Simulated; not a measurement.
# How PbF₂ absorbs light

Fluorocronite (PbF₂), cubic, space group Fm3̄m (No. 225), with a = 5.927 Å. The response was computed with PBE, from independent transitions between the bands, on a mesh of 6 × 6 × 6 k-points, with Gaussian lines of 0.25 eV full width. The curve follows from the dielectric function.

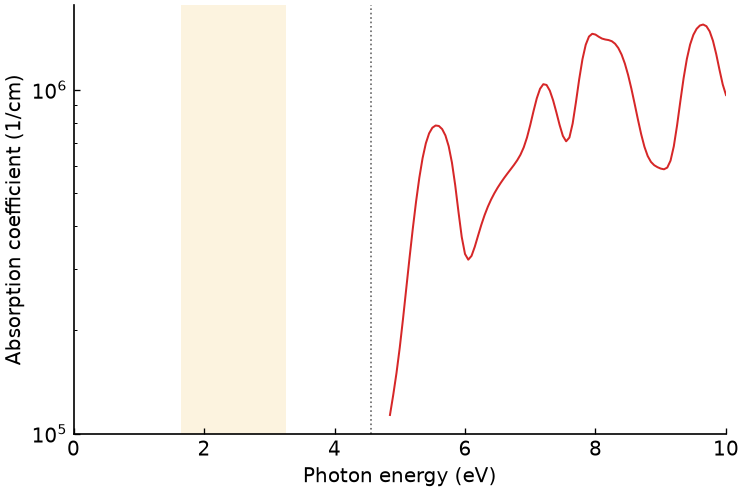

The dotted line marks the smallest vertical gap on the mesh, 4.57 eV. The absorption curve is drawn from 4.8 eV on, since nearer the gap the width of the lines shapes it. At 6.0 eV the coefficient is 330000 per cm, so the intensity falls to 1/e within 30.1 nm. Visible light is shaded. All of it lies below the calculated gap, so a perfect crystal would be colourless at this level.

Small bumps, above all near the onset, can be left over from the k-mesh. No excitons are included, and in a crystal with so wide a gap they dominate the measured onset. Local fields are left out too. Since PBE tends to underestimate gaps, a measured spectrum probably starts at higher energy, and what the run absorbs below the true gap is an error of the functional. Spin–orbit coupling, sizeable for Pb, isn't included.

Run time: 3.5 s on 4 threads of Arm Neoverse V1, shared host (SCF and optical response, PBE, PbF2, 3 atoms, k-mesh 7×7×7, cutoff 420 eV, dense mesh 6×6×6).
